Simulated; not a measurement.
# CH6BClSi: one molecule under many settings

How do the results and run time of CH6BClSi respond when the settings are drawn wide?

The runs use an electronic-structure code, Gaussian basis; the settings change from run to run.

### 1 The relaxed structure

An earlier PBE0-D4 in a triple-zeta def2 set relaxation fixed the geometry.

SMILES `B[SiH2]CCl`, 10 atoms, charge 0, spin multiplicity 1.

Atoms are counted from 1 here; the program's logs count them from 0.

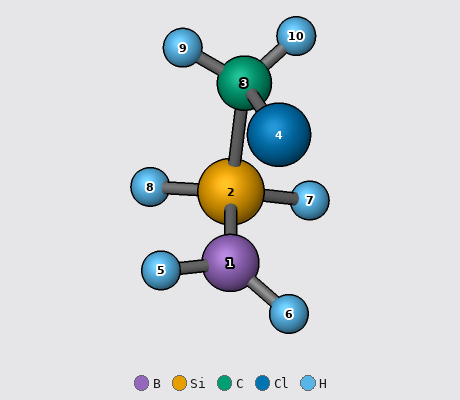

The structure; colours as in the key; atoms are numbered from 1 in the order of the file.

### 2 B3LYP/aug-cc-pVDZ

Set apart from the defaults: charge -1, multiplicity 2, a point charge of 2.00 e beside it, D4 dispersion.

in.yaml

```yaml
crystal:
  periodic: [false, false, false]
  atoms:
    - {symbol: B, position_ang: [-0.552462, 1.433021, -0.018696]}
    - {symbol: Si, position_ang: [-0.687194, -0.510683, -0.539848]}
    - {symbol: C, position_ang: [0.976161, -0.880209, 0.338674]}
    - {symbol: Cl, position_ang: [1.042331, 0.651957, 1.320965]}
    - {symbol: H, position_ang: [0.093368, 2.156883, -0.721600]}
    - {symbol: H, position_ang: [-1.319112, 1.941909, 0.745070]}
    - {symbol: H, position_ang: [-1.742030, -1.336419, 0.113057]}
    - {symbol: H, position_ang: [-0.621675, -0.928875, -1.969310]}
    - {symbol: H, position_ang: [1.856532, -0.865904, -0.301852]}
    - {symbol: H, position_ang: [1.037281, -1.712782, 1.036541]}
basis:
  gaussian: {orbitals: aug-cc-pVDZ, point_charges: [{charge: 2.00, position_ang: [5.430, 0.828, -0.263]}]}
total_charge: -1
magnetization: {spin_polarized: true, initial_magnetization: 1}
hamiltonian: {xc: {name: B3LYP}, dispersion: d4}
output: {forces: true}
```

On the command line:

```console
$ dft run in.yaml --threads 2 --pin off --events-out ev --progress --plain --max-ram 4352MiB
```

What it wrote, shortened:

```text
Functional definition: B3LYP
  name "B3LYP"
  cite "Stephens, Devlin, Chabalowski & Frisch, J. Phys. Chem. 98, 11623 (1994) doi:10.1021/j100096a001"
  cite "Becke, Phys. Rev. A 38, 3098 (1988) doi:10.1103/PhysRevA.38.3098"
  cite "Lee, Yang & Parr, Phys. Rev. B 37, 785 (1988) doi:10.1103/PhysRevB.37.785"
  cite "Vosko, Wilk & Nusair, Can. J. Phys. 58, 1200 (1980) doi:10.1139/p80-159"
[...]
1514 factors; integrals over basis functions are off by at most 7.1e-4 eV
[...]
a density is far from that of the atoms, so the factors are made again for it
1564 factors; integrals over basis functions are off by at most 6.9e-4 eV
mean field -22222.40911707 eV, -816.6584721624 hartree, gradient 1.2e-5 eV, S^2 0.750057; 0 other end points of the search recorded, 0 dependent functions left out
[...]
reference -22222.40955001 eV, -816.6584880728 hartree; 25, 24 occupied and 129, 130 virtual orbitals, 1564 factors
Total energy: -22222.86351349 eV, -816.6751709230 hartree
Atom 0 at    -0.552462     1.433021    -0.018696 Å, force    -0.584921    -0.157388    -0.952605 eV/Å
Atom 1 at    -0.687194    -0.510683    -0.539848 Å, force     0.454644    -1.281898    -0.456814 eV/Å
Atom 2 at     0.976161    -0.880209     0.338674 Å, force     0.539145    -0.878699    -0.983778 eV/Å
Atom 3 at     1.042331     0.651957     1.320965 Å, force     0.695442     0.368573     0.701226 eV/Å
Atom 4 at     0.093368     2.156883    -0.721600 Å, force     0.557322     0.308011     0.257389 eV/Å
Atom 5 at    -1.319112     1.941909     0.745070 Å, force     0.097054     0.074739     0.332427 eV/Å
Atom 6 at    -1.742030    -1.336419     0.113057 Å, force    -0.153564     0.617906     0.105392 eV/Å
Atom 7 at    -0.621675    -0.928875    -1.969310 Å, force    -0.107640     0.244420    -0.117582 eV/Å
Atom 8 at     1.856532    -0.865904    -0.301852 Å, force     1.142820     1.807487     1.167633 eV/Å
Atom 9 at     1.037281    -1.712782     1.036541 Å, force     0.110599    -0.133360     0.168354 eV/Å
Dipole moment:    -3.891984    -0.509544     0.829610 e Å
```

It took 17 s on 2 threads of Arm Neoverse V2, shared host; peak memory 0.55 GiB.

Largest force 2.436 eV/Å, ⟨S²⟩ 0.750.

### 3 PBEsol/ANO-RCC-VTZP

Options: the search for lower states set to light.

Changes to in.yaml since step 2:

```diff
@@ -14,6 +14,4 @@
 basis:
-  gaussian: {orbitals: aug-cc-pVDZ, point_charges: [{charge: 2.00, position_ang: [5.430, 0.828, -0.263]}]}
-total_charge: -1
-magnetization: {spin_polarized: true, initial_magnetization: 1}
-hamiltonian: {xc: {name: B3LYP}, dispersion: d4}
-output: {forces: true}
+  gaussian: {orbitals: ANO-RCC-VTZP}
+hamiltonian: {xc: {name: PBEsol}}
+scf: {lower_state_search: light}
```

The command is unchanged.

What it wrote:

```text
Functional definition: PBEsol
  name "PBEsol"
  cite "Perdew et al., Phys. Rev. Lett. 100, 136406 (2008) doi:10.1103/PhysRevLett.100.136406"
  cite "Perdew, Burke & Ernzerhof, Phys. Rev. Lett. 77, 3865 (1996) doi:10.1103/PhysRevLett.77.3865"
  parent pbesol
  exchange = pbesol_x
  correlation = pbesol_c
1507 factors; their error is unknown
mean field evaluation 1: about -22202.2928 eV, gradient 6.5e1 eV
mean field evaluation 2: about -22182.9866 eV, gradient 1.0e2 eV
mean field evaluation 4: about -22213.1606 eV, gradient 8.6e0 eV
mean field evaluation 8: about -22213.3850 eV, gradient 1.3e-1 eV
mean field evaluation 16: about -22213.3523 eV, gradient 1.1e-4 eV
mean field -22213.35234978 eV, -816.3256421034 hartree, gradient 1.9e-5 eV, S^2 0.000000; 0 other end points of the search recorded, 0 dependent functions left out
reference -22213.35240917 eV, -816.3256442861 hartree; 24, 24 occupied and 188, 188 virtual orbitals, 1507 factors
Total energy: -22213.35240917 eV, -816.3256442861 hartree
Relativity: scalar
```

Wall time 6.5 s (2 threads of Arm Neoverse V2, shared host); peak memory 0.35 GiB.

### 4 r2SCAN/x2c-TZVPPall

Set apart from the defaults: high accuracy.

Changes to in.yaml since step 3:

```diff
@@ -14,4 +14,5 @@
 basis:
-  gaussian: {orbitals: ANO-RCC-VTZP}
-hamiltonian: {xc: {name: PBEsol}}
-scf: {lower_state_search: light}
+  gaussian: {orbitals: x2c-TZVPPall}
+hamiltonian: {xc: {name: r2SCAN}}
+accuracy: high
+output: {forces: true}
```

Same command.

What it wrote, shortened:

```text
Functional definition: r2SCAN
  name "r2SCAN"
  cite "Furness, Kaplan, Ning, Perdew & Sun, J. Phys. Chem. Lett. 11, 8208 (2020) doi:10.1021/acs.jpclett.0c02405"
  cite "Furness, Kaplan, Ning, Perdew & Sun, J. Phys. Chem. Lett. 11, 9248 (2020) doi:10.1021/acs.jpclett.0c03077"
  parent r2scan
[...]
4004 factors; integrals over basis functions are off by at most 5.4e-9 eV
[...]
mean field -22264.47221666 eV, -818.2042625610 hartree, gradient 5.4e-8 eV, S^2 0.000000; 0 other end points of the search recorded, 0 dependent functions left out
[...]
reference -22264.47221766 eV, -818.2042625975 hartree; 24, 24 occupied and 206, 206 virtual orbitals, 4004 factors
Total energy: -22264.47221766 eV, -818.2042625975 hartree
Relativity: scalar
Atom 0 at    -0.552462     1.433021    -0.018696 Å, force    -0.051326     0.056304    -0.042999 eV/Å
Atom 1 at    -0.687194    -0.510683    -0.539848 Å, force    -0.065158    -0.003301    -0.037036 eV/Å
Atom 2 at     0.976161    -0.880209     0.338674 Å, force    -0.001085    -0.265105    -0.175543 eV/Å
Atom 3 at     1.042331     0.651957     1.320965 Å, force     0.082440     0.216119     0.233389 eV/Å
Atom 4 at     0.093368     2.156883    -0.721600 Å, force    -0.027969    -0.019212     0.024392 eV/Å
Atom 5 at    -1.319112     1.941909     0.745070 Å, force     0.027963    -0.008064    -0.034004 eV/Å
Atom 6 at    -1.742030    -1.336419     0.113057 Å, force     0.023089     0.008565    -0.010890 eV/Å
Atom 7 at    -0.621675    -0.928875    -1.969310 Å, force    -0.000596    -0.003074     0.024105 eV/Å
Atom 8 at     1.856532    -0.865904    -0.301852 Å, force    -0.006208    -0.000877     0.023640 eV/Å
Atom 9 at     1.037281    -1.712782     1.036541 Å, force     0.018849     0.018644    -0.005054 eV/Å
Dipole moment:     0.299576    -0.359447     0.056089 e Å
```

Wall time 35 s (2 threads of Arm Neoverse V2, shared host); peak memory 1.4 GiB.

Largest force 0.329 eV/Å, dipole 2.26 D.

### 5 PBEsol/aug-pcseg-2

Changes to in.yaml since step 4:

```diff
@@ -14,5 +14,3 @@
 basis:
-  gaussian: {orbitals: x2c-TZVPPall}
-hamiltonian: {xc: {name: r2SCAN}}
-accuracy: high
-output: {forces: true}
+  gaussian: {orbitals: aug-pcseg-2}
+hamiltonian: {xc: {name: PBEsol}}
```

Launched as before.

What it wrote:

```text
Functional definition: PBEsol
  name "PBEsol"
  cite "Perdew et al., Phys. Rev. Lett. 100, 136406 (2008) doi:10.1103/PhysRevLett.100.136406"
  cite "Perdew, Burke & Ernzerhof, Phys. Rev. Lett. 77, 3865 (1996) doi:10.1103/PhysRevLett.77.3865"
  parent pbesol
  exchange = pbesol_x
  correlation = pbesol_c
1423 factors; their error is unknown
mean field evaluation 1: about -22143.9450 eV, gradient 7.3e1 eV
mean field evaluation 2: about -22118.1717 eV, gradient 1.1e2 eV
mean field evaluation 4: about -22157.6813 eV, gradient 1.0e1 eV
mean field evaluation 8: about -22157.9852 eV, gradient 1.6e-1 eV
mean field evaluation 16: about -22157.9416 eV, gradient 5.1e-4 eV
mean field -22157.94157317 eV, -814.2893336219 hartree, gradient 2.7e-5 eV, S^2 0.000000; 0 other end points of the search recorded, 0 dependent functions left out
reference -22157.94164725 eV, -814.2893363442 hartree; 24, 24 occupied and 306, 306 virtual orbitals, 1423 factors
Total energy: -22157.94164725 eV, -814.2893363442 hartree
```

Wall time 7.5 s (2 threads of Arm Neoverse V2, shared host); peak memory 0.52 GiB.

### 6 B97/6-31G*

Options: unrestricted orbitals, relativity set to scalar, high accuracy.

Changes to in.yaml since step 5:

```diff
@@ -14,3 +14,6 @@
 basis:
-  gaussian: {orbitals: aug-pcseg-2}
-hamiltonian: {xc: {name: PBEsol}}
+  gaussian: {orbitals: "6-31G*"}
+magnetization: {spin_polarized: true, initial_magnetization: 0}
+hamiltonian: {xc: {name: B97}, pseudopotentials: {relativity: scalar}}
+accuracy: high
+output: {forces: true}
```

Same command.

What it wrote, shortened:

```text
Functional definition: B97
  name "B97"
  cite "Becke, J. Chem. Phys. 107, 8554 (1997) doi:10.1063/1.475007"
[...]
      + integral(e_c_pw_opposite_spin*poly(b97_u_opposite, cos0, cos1, cos2))
1869 factors; integrals over basis functions are off by at most 3.9e-9 eV
[...]
mean field -22255.32605947 eV, -817.8681474838 hartree, gradient 3.0e-8 eV, S^2 0.000000; 0 other end points of the search recorded, 0 dependent functions left out
[...]
reference -22255.32606150 eV, -817.8681475584 hartree; 24, 24 occupied and 56, 56 virtual orbitals, 1869 factors
Total energy: -22255.32606150 eV, -817.8681475584 hartree
Relativity: scalar
Atom 0 at    -0.552462     1.433021    -0.018696 Å, force    -0.162808     0.204386    -0.121945 eV/Å
Atom 1 at    -0.687194    -0.510683    -0.539848 Å, force    -0.308224    -0.114510    -0.237135 eV/Å
Atom 2 at     0.976161    -0.880209     0.338674 Å, force     0.043171    -0.365518    -0.180765 eV/Å
Atom 3 at     1.042331     0.651957     1.320965 Å, force     0.305253     0.462895     0.580799 eV/Å
Atom 4 at     0.093368     2.156883    -0.721600 Å, force     0.004565     0.049401    -0.021484 eV/Å
Atom 5 at    -1.319112     1.941909     0.745070 Å, force    -0.029968     0.033616     0.022025 eV/Å
Atom 6 at    -1.742030    -1.336419     0.113057 Å, force    -0.025020    -0.040661     0.005865 eV/Å
Atom 7 at    -0.621675    -0.928875    -1.969310 Å, force     0.000071    -0.028908    -0.036182 eV/Å
Atom 8 at     1.856532    -0.865904    -0.301852 Å, force     0.140290    -0.048403    -0.096019 eV/Å
Atom 9 at     1.037281    -1.712782     1.036541 Å, force     0.032670    -0.152299     0.084841 eV/Å
Dipole moment:     0.285993    -0.374133     0.032294 e Å
```

It took 29 s on 2 threads of Arm Neoverse V2, shared host; peak memory 0.83 GiB.

Largest force 0.803 eV/Å, dipole 2.27 D, ⟨S²⟩ 0.000.

### 7 HSE06/def2-mTZVPP

This run has unrestricted orbitals, D3(BJ) with three-body dispersion.

Changes to in.yaml since step 6:

```diff
@@ -14,6 +14,4 @@
 basis:
-  gaussian: {orbitals: "6-31G*"}
+  gaussian: {orbitals: def2-mTZVPP}
 magnetization: {spin_polarized: true, initial_magnetization: 0}
-hamiltonian: {xc: {name: B97}, pseudopotentials: {relativity: scalar}}
-accuracy: high
-output: {forces: true}
+hamiltonian: {xc: {name: HSE06}, dispersion: d3bjatm}
```

The command is unchanged.

What it wrote, shortened:

```text
Functional definition: HSE06
  name "HSE06"
  cite "Heyd, Scuseria & Ernzerhof, J. Chem. Phys. 118, 8207 (2003) doi:10.1063/1.1564060"
  cite "Krukau, Vydrov, Izmaylov & Scuseria, J. Chem. Phys. 125, 224106 (2006) doi:10.1063/1.2404663"
  cite "Heyd & Scuseria, J. Chem. Phys. 120, 7274 (2004) doi:10.1063/1.1668634"
  cite "Ernzerhof & Perdew, J. Chem. Phys. 109, 3313 (1998) doi:10.1063/1.476928"
  cite "Perdew, Burke & Ernzerhof, Phys. Rev. Lett. 77, 3865 (1996) doi:10.1103/PhysRevLett.77.3865"
  parent pbe
[...]
  # The whole range is PBE's own exchange, as in plane waves. The composition of these papers is wPBEh.
[...]
1235 factors; their error is unknown
105 factors; integrals over basis functions are off by at most 3.4e-7 eV
[...]
mean field -22200.80876196 eV, -815.8646737535 hartree, gradient 1.1e-5 eV, S^2 0.000000; 0 other end points of the search recorded, 0 dependent functions left out
reference -22200.80880935 eV, -815.8646754948 hartree; 24, 24 occupied and 98, 98 virtual orbitals, 1235 factors
Total energy: -22200.97524798 eV, -815.8707920017 hartree
```

It took 3.7 s on 2 threads of Arm Neoverse V2, shared host; peak memory 0.42 GiB.

⟨S²⟩ 0.000.

### 8 wPBEh/6-31G

Options: charge -1, multiplicity 2, restricted open-shell orbitals, relativity set to none.

Changes to in.yaml since step 7:

```diff
@@ -14,4 +14,6 @@
 basis:
-  gaussian: {orbitals: def2-mTZVPP}
-magnetization: {spin_polarized: true, initial_magnetization: 0}
-hamiltonian: {xc: {name: HSE06}, dispersion: d3bjatm}
+  gaussian: {orbitals: 6-31G}
+total_charge: -1
+magnetization: {spin_polarized: false, initial_magnetization: 1}
+hamiltonian: {xc: {name: wPBEh}, pseudopotentials: {relativity: none}}
+output: {forces: true}
```

Launched as before.

What it wrote, shortened:

```text
Functional definition: wPBEh
  name "wPBEh"
  cite "Heyd, Scuseria & Ernzerhof, J. Chem. Phys. 118, 8207 (2003) doi:10.1063/1.1564060"
  cite "Krukau, Vydrov, Izmaylov & Scuseria, J. Chem. Phys. 125, 224106 (2006) doi:10.1063/1.2404663"
  cite "Heyd & Scuseria, J. Chem. Phys. 120, 7274 (2004) doi:10.1063/1.1668634"
  cite "Ernzerhof & Perdew, J. Chem. Phys. 109, 3313 (1998) doi:10.1063/1.476928"
  cite "Perdew, Burke & Ernzerhof, Phys. Rev. Lett. 77, 3865 (1996) doi:10.1103/PhysRevLett.77.3865"
  parent pbe
[...]
727 factors; integrals over basis functions are off by at most 2.0e-4 eV
117 factors; integrals over basis functions are off by at most 3.0e-7 eV
[...]
mean field -22197.40779221 eV, -815.7396904204 hartree, gradient 4.0e-5 eV, S^2 0.750000; 4 other end points of the search recorded, 0 dependent functions left out
[...]
Atom 0 at    -0.552462     1.433021    -0.018696 Å, force    -1.180764    -0.260483    -1.123846 eV/Å
Atom 1 at    -0.687194    -0.510683    -0.539848 Å, force    -1.069432     1.094936    -0.740491 eV/Å
Atom 2 at     0.976161    -0.880209     0.338674 Å, force     0.310661    -2.202257    -1.075608 eV/Å
Atom 3 at     1.042331     0.651957     1.320965 Å, force     2.173628     2.310202     3.492655 eV/Å
Atom 4 at     0.093368     2.156883    -0.721600 Å, force     0.076107     0.225325    -0.256602 eV/Å
Atom 5 at    -1.319112     1.941909     0.745070 Å, force    -0.194564     0.096998     0.192820 eV/Å
Atom 6 at    -1.742030    -1.336419     0.113057 Å, force    -0.377457    -0.461676     0.203424 eV/Å
Atom 7 at    -0.621675    -0.928875    -1.969310 Å, force     0.114205    -0.394691    -0.530901 eV/Å
Atom 8 at     1.856532    -0.865904    -0.301852 Å, force     0.166135    -0.120282    -0.257647 eV/Å
Atom 9 at     1.037281    -1.712782     1.036541 Å, force    -0.018520    -0.288074     0.096197 eV/Å
Dipole moment:     0.694161    -0.407332     0.363064 e Å
```

Run time: 4.1 s. Hardware: 2 threads of Arm Neoverse V2, shared host.

Largest force 4.718 eV/Å.

### 9 wPBEh/def2-TZVP

Options: charge +1, multiplicity 2.

Changes to in.yaml since step 8:

```diff
@@ -14,6 +14,5 @@
 basis:
-  gaussian: {orbitals: 6-31G}
-total_charge: -1
-magnetization: {spin_polarized: false, initial_magnetization: 1}
-hamiltonian: {xc: {name: wPBEh}, pseudopotentials: {relativity: none}}
-output: {forces: true}
+  gaussian: {orbitals: def2-TZVP}
+total_charge: 1
+magnetization: {spin_polarized: true, initial_magnetization: 1}
+hamiltonian: {xc: {name: wPBEh}}
```

The command is unchanged.

What it wrote, shortened:

```text
Functional definition: wPBEh
  name "wPBEh"
  cite "Heyd, Scuseria & Ernzerhof, J. Chem. Phys. 118, 8207 (2003) doi:10.1063/1.1564060"
  cite "Krukau, Vydrov, Izmaylov & Scuseria, J. Chem. Phys. 125, 224106 (2006) doi:10.1063/1.2404663"
  cite "Heyd & Scuseria, J. Chem. Phys. 120, 7274 (2004) doi:10.1063/1.1668634"
  cite "Ernzerhof & Perdew, J. Chem. Phys. 109, 3313 (1998) doi:10.1063/1.476928"
  cite "Perdew, Burke & Ernzerhof, Phys. Rev. Lett. 77, 3865 (1996) doi:10.1103/PhysRevLett.77.3865"
  parent pbe
[...]
1149 factors; their error is unknown
89 factors; integrals over basis functions are off by at most 3.5e-7 eV
[...]
mean field -22192.96041509 eV, -815.5762523255 hartree, gradient 4.8e-5 eV, S^2 0.753450; 5 other end points of the search recorded, 0 dependent functions left out
reference -22192.96046220 eV, -815.5762540569 hartree; 24, 23 occupied and 148, 149 virtual orbitals, 1149 factors
Total energy: -22192.96046220 eV, -815.5762540569 hartree
```

It took 13 s on 2 threads of Arm Neoverse V2, shared host; peak memory 0.51 GiB.

⟨S²⟩ 0.753.

### 10 BHLYP/def2-mTZVP

Set apart from the defaults: coordinates scaled by 0.92.

in.yaml

```yaml
crystal:
  periodic: [false, false, false]
  atoms:
    - {symbol: B, position_ang: [-0.508265, 1.318379, -0.017201]}
    - {symbol: Si, position_ang: [-0.632218, -0.469828, -0.496660]}
    - {symbol: C, position_ang: [0.898068, -0.809792, 0.311580]}
    - {symbol: Cl, position_ang: [0.958945, 0.599800, 1.215288]}
    - {symbol: H, position_ang: [0.085898, 1.984333, -0.663872]}
    - {symbol: H, position_ang: [-1.213583, 1.786556, 0.685464]}
    - {symbol: H, position_ang: [-1.602668, -1.229505, 0.104012]}
    - {symbol: H, position_ang: [-0.571941, -0.854565, -1.811765]}
    - {symbol: H, position_ang: [1.708010, -0.796631, -0.277704]}
    - {symbol: H, position_ang: [0.954298, -1.575759, 0.953617]}
basis:
  gaussian: {orbitals: def2-mTZVP}
hamiltonian: {xc: {name: BHLYP}}
output: {forces: true}
```

Same command.

What it wrote, shortened:

```text
Functional definition: BHLYP
  name "BHLYP"
  cite "Becke, J. Chem. Phys. 98, 1372 (1993) doi:10.1063/1.464304"
  cite "Becke, Phys. Rev. A 38, 3098 (1988) doi:10.1103/PhysRevA.38.3098"
  cite "Lee, Yang & Parr, Phys. Rev. B 37, 785 (1988) doi:10.1103/PhysRevB.37.785"
[...]
934 factors; integrals over basis functions are off by at most 1.1e-3 eV
[...]
mean field -22208.01363073 eV, -816.1294477972 hartree, gradient 5.8e-5 eV, S^2 0.000000; 0 other end points of the search recorded, 0 dependent functions left out
[...]
reference -22208.01380967 eV, -816.1294543729 hartree; 24, 24 occupied and 76, 76 virtual orbitals, 934 factors
Total energy: -22208.01380967 eV, -816.1294543729 hartree
Atom 0 at    -0.508265     1.318379    -0.017201 Å, force    -0.136570     0.630654     0.215877 eV/Å
Atom 1 at    -0.632218    -0.469828    -0.496660 Å, force    -1.871279    -0.328634    -1.532963 eV/Å
Atom 2 at     0.898068    -0.809792     0.311580 Å, force     0.280981    -1.277170    -0.368755 eV/Å
Atom 3 at     0.958945     0.599800     1.215288 Å, force     1.166850     3.524274     3.436287 eV/Å
Atom 4 at     0.085898     1.984333    -0.663872 Å, force     1.187550     1.660453    -1.580289 eV/Å
Atom 5 at    -1.213583     1.786556     0.685464 Å, force    -1.755487     1.253905     1.462443 eV/Å
Atom 6 at    -1.602668    -1.229505     0.104012 Å, force    -1.915221    -1.442836     1.141814 eV/Å
Atom 7 at    -0.571941    -0.854565    -1.811765 Å, force     0.024848    -0.750591    -2.544293 eV/Å
Atom 8 at     1.708010    -0.796631    -0.277704 Å, force     2.777286    -0.303668    -2.200530 eV/Å
Atom 9 at     0.954298    -1.575759     0.953617 Å, force     0.241041    -2.966386     1.970410 eV/Å
Dipole moment:     0.340186    -0.366632     0.090440 e Å
```

Run time: 2.2 s. Hardware: 2 threads of Arm Neoverse V2, shared host.

Largest force 5.059 eV/Å, dipole 2.44 D.

### 11 The runs in one table

| level | charge | multiplicity | geometry | functions | energy (eV) | time |
| --- | --- | --- | --- | --- | --- | --- |
| B3LYP/aug-cc-pVDZ | -1 | 2 | relaxed, point charge | 154 | -22222.864 | 17 s |
| PBEsol/ANO-RCC-VTZP | 0 | 1 | relaxed | 212 | -22213.352 | 6.5 s |
| r2SCAN/x2c-TZVPPall | 0 | 1 | relaxed | 230 | -22264.472 | 35 s |
| PBEsol/aug-pcseg-2 | 0 | 1 | relaxed | 330 | -22157.942 | 7.5 s |
| B97/6-31G* | 0 | 1 | relaxed | 80 | -22255.326 | 29 s |
| HSE06/def2-mTZVPP | 0 | 1 | relaxed | 122 | -22200.975 | 3.7 s |
| wPBEh/6-31G | -1 | 2 | relaxed | 56 | -22197.408 | 4.1 s |
| wPBEh/def2-TZVP | 1 | 2 | relaxed | 172 | -22192.960 | 13 s |
| BHLYP/def2-mTZVP | 0 | 1 | scaled | 100 | -22208.014 | 2.2 s |

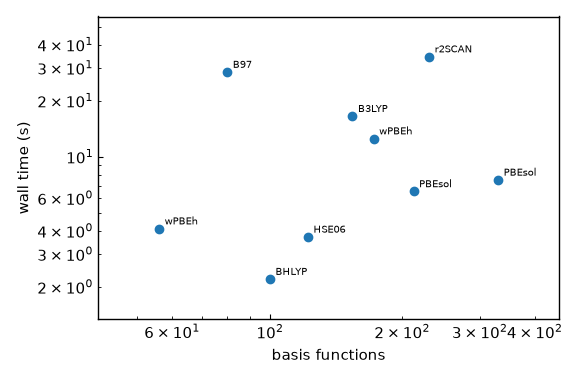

Wall time against the number of basis functions (shared host).

### 12 Summary of results

| quantity | value |
| --- | --- |
| runs | 9 |
| quickest | BHLYP/def2-mTZVP, 2.2 s |
| slowest | r2SCAN/x2c-TZVPPall, 35 s |
| spread of total energies, same state and geometry | 106.5 eV |
| dipole, same state and geometry | 2.26 to 2.27 D |

**Reading.** r2SCAN/x2c-TZVPPall took 16 times as long as BHLYP/def2-mTZVP. The jobs differ in tasks and options as well as level. Total energies at one charge and spin differ by 107 eV between levels, so only differences within one level mean anything. Some of these runs are scalar-relativistic and others not, which shifts the totals of all-electron atoms past neon by eV; core potentials, where a basis has them, take the core out of the total altogether. At the PBE0-D4/def2-TZVP geometry and in the same state, runs without warnings or point charges leave forces up to 0.80 eV/Å (B97/6-31G*), against 5.1 eV/Å where the atoms were moved.
